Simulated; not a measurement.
# Single-point calculation of SrCaZnWO6

SrCaZnWO6 (F-43m, 10 atoms in the cell), computed with DFT PBE, scalar-relativistic, plane waves, PAW, no spin polarisation.

The structure derives from a Materials Project entry. Figures and captions count atoms from 1; the log counts them from 0 in places.

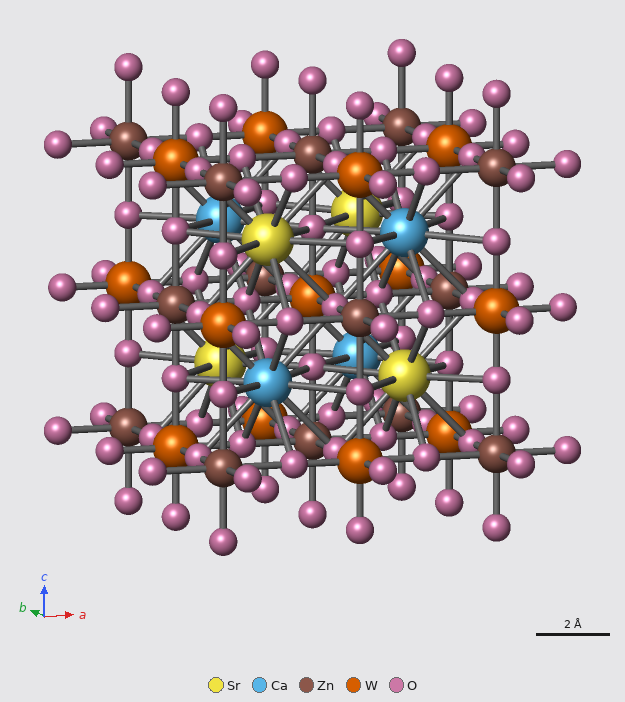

**Figure 1.** The structure as given in the input (ball-and-stick view of the cell 4 times as large as that of the calculation, set on its symmetry axes, seen slightly off an axis; bonded neighbours outside the cell are drawn too). An atom can appear more than once, as a periodic image.

## The input
```yaml
crystal:
  lattice:
    - [0.0, 4.00884586, 4.00884586]
    - [4.00884586, 0.0, 4.00884586]
    - [4.00884586, 4.00884586, 0.0]
  atoms:
    - { symbol: Sr, position: [0.25, 0.25, 0.25] }
    - { symbol: Ca, position: [0.75, 0.75, 0.75] }
    - { symbol: Zn, position: [0.0, 0.0, 0.0] }
    - { symbol: W, position: [0.5, 0.5, 0.5] }
    - { symbol: O, position: [0.74201031, 0.25798969, 0.25798969] }
    - { symbol: O, position: [0.25798969, 0.74201031, 0.74201031] }
    - { symbol: O, position: [0.74201031, 0.74201031, 0.25798969] }
    - { symbol: O, position: [0.25798969, 0.25798969, 0.74201031] }
    - { symbol: O, position: [0.25798969, 0.74201031, 0.25798969] }
    - { symbol: O, position: [0.74201031, 0.25798969, 0.74201031] }
basis:
  ecutwfc: 420
  fft_grid_basis: typed
kpoints:
  mp_grid: { grid: [6, 6, 6] }
hamiltonian:
  xc: pbe
  pseudopotentials: { kind: paw }
scf:
  occupations: { method: gaussian, width: 0.05 }
output:
  forces: true
  stress: true
  eigenvalues: true
  bader: true
  write_density: true
  volumetric_format: npy
  elf: true
```

Run as:
```bash
dft run input.yaml --threads 2 --pin off --max-ram 4096MiB --backend cpu --events-out ev --progress --plain --runs-dir out
```

## Output
```
Engine: dft, x86_64-unknown-linux-gnu
Pseudopotentials: kind: paw
Pseudopotential: Sr, paw, valence charge 10, recommended cutoff 420 eV (normal), Sr.paw
Pseudopotential: Ca, paw, valence charge 10, recommended cutoff 420 eV (normal), Ca.paw
Pseudopotential: Zn, paw, valence charge 12, recommended cutoff 420 eV (normal), Zn.paw
Pseudopotential: W, paw, valence charge 14, recommended cutoff 420 eV (normal), W.paw
Pseudopotential: O, paw, valence charge 6, recommended cutoff 420 eV (normal), O.paw
Functional definition: PBE
  parameter kappa = 0.804
  parameter beta = 0.06672455060314922
  exchange = pbe_x(kappa = kappa, mu = beta*pi^2/3)
  correlation = pbe_c(beta = beta)
Crystal: 10 atoms, lattice volume = 128.851 Å³
Basis set: ecut = 420 eV, 2565 PW (Γ), exchange–correlation on 80×80×80 points (8 copies of the dense FFT grid, shifted against one another)
Bands: 51, of which v1, the nominal top of the filled ones, is band 41 counted from 1 (40 counted from 0)
Symmetry: 24 space group operations
Space group: F-43m (ITA 216), of the structure as read, at distance tolerance 5.1e-5 Å
k-points: 16 of 216 (time reversal used)
Non-local potential: Sr, projectors of the file, l = 0: 3, l = 1: 2, l = 2: 2
Non-local potential: Ca, projectors of the file, l = 0: 3, l = 1: 2, l = 2: 2
Non-local potential: Zn, projectors of the file, l = 0: 2, l = 1: 2, l = 2: 3, l = 3: 1
Non-local potential: W, projectors of the file, l = 0: 3, l = 1: 2, l = 2: 2, l = 3: 1
Non-local potential: O, projectors of the file, l = 0: 2, l = 1: 2, l = 2: 1
PAW form: soft (Blöchl's): semilocal exchange-correlation on the pseudo side does not see the compensation charge
PAW one-centre angular grid: Sr, 110 points (default); XC on 64 Gauss nodes
PAW one-centre angular grid: Ca, 110 points (default); XC on 64 Gauss nodes
PAW one-centre angular grid: Zn, 590 points (default); XC on 64 Gauss nodes
PAW one-centre angular grid: W, 590 points (default); XC on 64 Gauss nodes
PAW one-centre angular grid: O, 110 points (default); XC on 64 Gauss nodes
Initial density: superposition of atomic densities (neutral atoms: chi_scale 0, normalization atom), corrected by the library's trained network
Initial wavefunctions: pseudopotential atomic-orbital guess
Functional: x = pbe(κ = 0.804, μ = 0.2195149727645171), c = pbe(β = 0.06672455060314922)
SCF iter   1: F=—  HF=-22478.496739 eV  |F-HF|=—  |Δ(HF+E_count)|=         —  Δρ=1.45e-3  dr2=4.65e-3  ethr=1.77e-3  ⟨swp⟩=9.7  Hψ=4262  notcnv=0  defer=3
preconditioner: auto → Resta (q_TF=auto, 2.530 Å⁻¹)  ε∞=5.4  [insulator: Δε(μ)=2.827 eV  Ē_g=13.039 eV  σ=0.050 eV  W_gap=1.00  n_scr=26 (ndim 8)  ℏωp=27.4 eV  f_vac=0.006  D(μ)=0.00/eV (n_scr^D=0)  ε∞_Penn≈5.4]
SCF iter   2: F=—  HF=-22478.499035 eV  |F-HF|=—  |Δ(HF+E_count)|=   2.30e-3  Δρ=8.10e-4  dr2=1.50e-3  ethr=5.67e-6  ⟨swp⟩=2.7  Hψ=1632  notcnv=0  defer=15
SCF iter   3: F=—  HF=-22478.499076 eV  |F-HF|=—  |Δ(HF+E_count)|=   4.05e-5  Δρ=4.03e-4  dr2=1.08e-4  ethr=1.83e-6  ⟨swp⟩=2.0  Hψ=1140  notcnv=0  defer=15
SCF iter   4: F=—  HF=-22478.499025 eV  |F-HF|=—  |Δ(HF+E_count)|=   5.08e-5  Δρ=1.18e-4  dr2=1.29e-5  ethr=1.31e-7  ⟨swp⟩=2.0  Hψ=1145  notcnv=0  defer=15
SCF iter   5: F=—  HF=-22478.498991 eV  |F-HF|=—  |Δ(HF+E_count)|=   3.41e-5  Δρ=5.32e-5  dr2=2.86e-6  ethr=1.57e-8  ⟨swp⟩=2.0  Hψ=1147  notcnv=0  defer=15
SCF iter   6: F=—  HF=-22478.498991 eV  |F-HF|=—  |Δ(HF+E_count)|=   3.24e-7  Δρ=1.22e-5  dr2=4.41e-7  ethr=3.49e-9  ⟨swp⟩=2.3  Hψ=1375  notcnv=0  defer=15
SCF iter   7: F=-22478.498991 eV  HF=-22478.498991 eV  |F-HF|=5.94e-8  |Δ(HF+E_count)|=   5.01e-8  Δρ=6.55e-6  dr2=9.34e-8  ethr=1.22e-10  ⟨swp⟩=11.7  Hψ=3629  notcnv=0
SCF 1 converged in 7 iterations: F = -22478.498991 eV  dr2 = 9.34e-8
  greatest PAW one-centre occupation: 1.000 electrons in one spin orbital (limit 2), on the W atom at site 3 (counted from 0), in its partial waves of l = 0
```

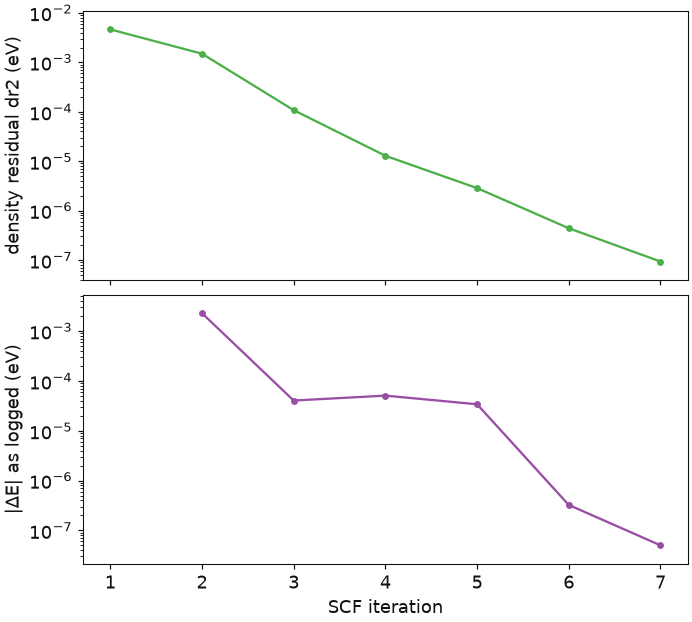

**Figure 2.** Convergence of the self-consistent field: density residual dr2 and size of the energy change against the SCF iteration. The residual falls at every step.

```
SCF converged after 7 iterations
Free energy (F): -22478.498991 eV
Harris-Foulkes:  -22478.498991 eV  (|F-HF|=5.94e-8)
Internal energy: -22478.498991 eV  (E = F + TS)
E sigma→0 (E₀):  -22478.498991 eV
Fermi energy:    10.264335 eV
--- Per-component energies (eV) ---
  E_band       = -349.404350
  E_kinetic    = 2148.380793
  E_local      = -5980.110663  (includes V_loc(G=0)·N_el)
  E_nonlocal   = 1171.129963
  E_hartree    = 2174.421637
  E_xc         = -1156.872774
  E_vxc        = -1188.206238  (∫ρ·V_xc dr)
  E_paw        = -14895.995789  (= ΣΔE_a)
  E_vpaw       = -849.453281  (= ΣTr[D̂ρ^β])
  E_aug_tail   = 0.013920  (compensation charges beyond the density's cutoff)
  E_ewald      = -5939.466079
  E_smearing   = -0.000000  (= −TS)
  E_closure    = 0.000000  (closes the sum)
  Σ components = -22478.498991   (vs F -22478.498991, Δ=0.00e0)
--- Forces (eV/Å), atoms counted from 1 ---
  atom   1  Sr     0.00000000    -0.00000000     0.00000000
  atom   2  Ca    -0.00000000     0.00000000     0.00000000
  atom   3  Zn     0.00000000    -0.00000000     0.00000000
  atom   4  W     -0.00000000     0.00000000     0.00000000
  atom   5  O      0.55976232     0.00000000    -0.00000000
  atom   6  O     -0.55976232    -0.00000000     0.00000000
  atom   7  O      0.00000000    -0.00000000    -0.55976232
  atom   8  O     -0.00000000     0.00000000     0.55976232
  atom   9  O     -0.00000000     0.55976232     0.00000000
  atom  10  O      0.00000000    -0.55976232    -0.00000000
  max |Σ_I F_I| component: 1.11e-16 eV/Å
--- Stress (GPa, compression-positive) ---
       -3.626776       0.000000      -0.000000
        0.000000      -3.626776       0.000000
       -0.000000       0.000000      -3.626776
  P = ⅓ Tr σ = -3.6268 GPa (-36.268 kbar)
--- Band table (eV; the first three rows and the last of 16) ---
  k-point 0: bands = ["-65.7722", "-31.0639", "-29.9977", "-29.9977", "-29.9977", "-24.2457", "-12.0293", "-12.0293", "-12.0293", "-8.8869", "-7.8760", "-7.8760", "-7.3962", "-7.3962", "-7.3962", "-6.3284", "-6.3284", "-6.3284", "2.7891", "3.3646", "3.3646", "4.0328", "4.0328", "4.0328", "5.4001", "5.4001", "5.4001", "5.5951", "5.5951", "5.5951", "6.7651", "6.7651", "7.6353", "7.6353", "7.6353", "8.0910", "8.0910", "8.0910", "8.7148", "8.7148", "8.7148", "11.7734", "11.7734", "11.7734", "13.3836", "13.5274", "13.5274", "14.2874", "14.2874", "14.2874", "16.1876"]
  k-point 1: bands = ["-65.7722", "-31.0639", "-29.9977", "-29.9977", "-29.9977", "-24.2453", "-12.0377", "-12.0308", "-12.0308", "-8.8383", "-7.9143", "-7.9143", "-7.5401", "-7.3769", "-7.3769", "-6.2890", "-6.2890", "-6.2085", "3.0060", "3.4498", "3.4498", "4.0396", "4.1057", "4.1057", "5.1174", "5.1890", "5.1890", "5.4195", "5.4195", "5.6303", "6.8773", "6.8773", "7.4858", "7.4858", "7.6797", "7.6944", "8.2789", "8.2789", "8.5617", "8.5617", "8.6417", "11.8121", "11.8787", "11.8787", "13.7567", "13.7567", "13.8087", "14.4301", "14.4363", "14.4363", "16.2689"]
  k-point 2: bands = ["-65.7722", "-31.0641", "-29.9978", "-29.9978", "-29.9976", "-24.2445", "-12.0540", "-12.0339", "-12.0339", "-8.7195", "-7.9809", "-7.9809", "-7.8030", "-7.3460", "-7.3460", "-6.2123", "-6.2123", "-6.0131", "3.5249", "3.6986", "3.6986", "4.1943", "4.3183", "4.3183", "4.6006", "4.6719", "4.6719", "5.1075", "5.1075", "5.4647", "6.9303", "7.0094", "7.0094", "7.3028", "7.3028", "7.8535", "8.1799", "8.1799", "8.4547", "8.6884", "8.6884", "11.8571", "12.0207", "12.0207", "14.2342", "14.2342", "14.3432", "14.7863", "14.7863", "15.0906", "16.1543"]
  k-point 15: bands = ["-65.7722", "-31.0642", "-29.9980", "-29.9978", "-29.9972", "-24.2437", "-12.0623", "-12.0476", "-12.0411", "-8.6115", "-8.3077", "-7.9178", "-7.6360", "-7.5010", "-7.3997", "-6.0287", "-6.0269", "-5.9831", "2.8186", "3.4159", "3.6974", "3.8613", "4.4335", "4.6721", "4.8106", "4.8433", "5.0021", "5.0915", "6.0381", "6.4255", "6.5269", "6.8161", "6.8823", "6.9957", "7.1890", "7.2429", "7.6348", "7.8286", "8.0528", "8.1121", "8.4540", "11.8659", "12.3580", "12.6560", "14.3455", "14.6974", "14.7289", "14.7595", "15.1488", "15.3222", "16.1529"]
--- Bader charges: 10 sites ---
  site symbol  charge [e]  shift [e]
     0     Sr      1.6255     0.0000
     1     Ca      1.6389     0.0000
     2     Zn      1.3584     0.0090
     3      W      2.9505     0.0046
     4      O     -1.2622     0.0023
     5      O     -1.2622     0.0023
     6      O     -1.2622     0.0023
     7      O     -1.2622     0.0023
     8      O     -1.2622     0.0023
     9      O     -1.2622     0.0023
  estimated error of the sums over rays = 3.6e-4 e
```

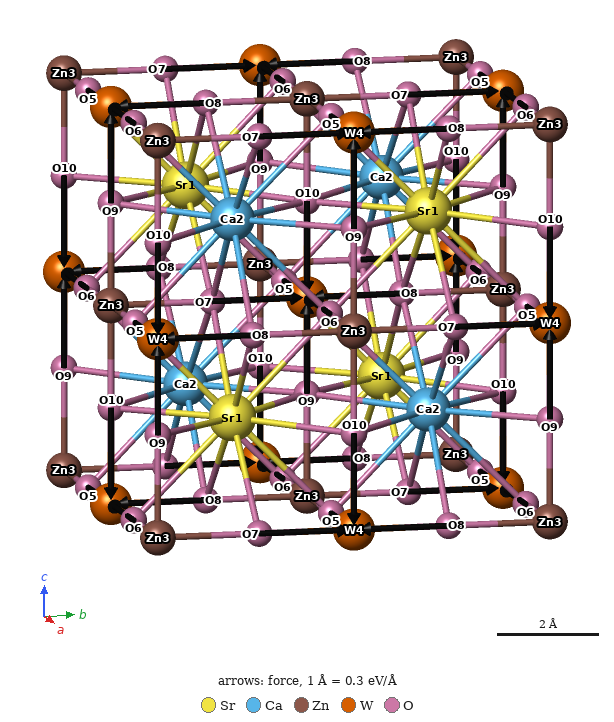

**Figure 3.** Forces on the atoms as black arrows (ball-and-stick view of the cell 4 times as large as that of the calculation, set on its symmetry axes, seen slightly off an axis; atoms are numbered from 1 in the order of the input). The largest act on all 6 O atoms (0.56 eV/Å). The geometry is not a stationary point of this energy.

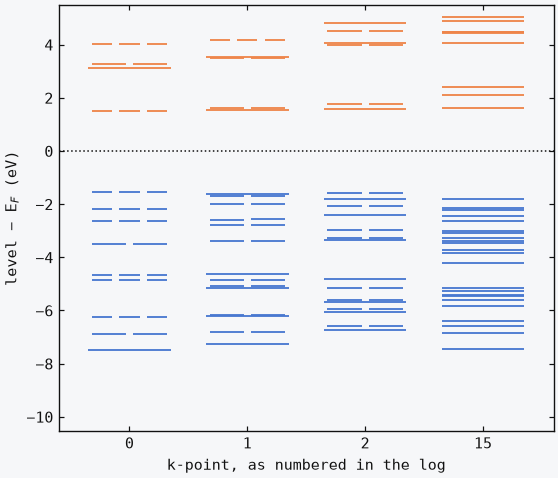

**Figure 4.** Kohn–Sham levels near the Fermi level (dotted) at the few k-points that the log prints; levels within 0.02 eV of each other stand side by side. Among these points the highest filled and lowest empty levels are 3.06 eV apart; the gap on the full mesh, 2.79 eV, has an edge at a point that isn't printed.

## Results in brief

| quantity | value |
| --- | --- |
| outcome | converged |
| space group (tolerance 0.01 Å) | F-43m (216) |
| electrons treated | 82 |
| free energy | −22478.4990 eV |
| Fermi energy | 10.264 eV |
| gap on the k-point mesh | 2.79 eV |
| pressure | −3.63 GPa |
| largest force (length of the vector) | 0.560 eV/Å |
| hardware | 2 threads of Intel Xeon @ 2.50GHz (Skylake/Cascade Lake), 189 GiB of memory available, shared host |
| wall time | 1.8 min (CPU time 3.6 min) |
| peak memory | 0.49 GiB |

## Notes

Spin–orbit coupling is left out, which matters for W.
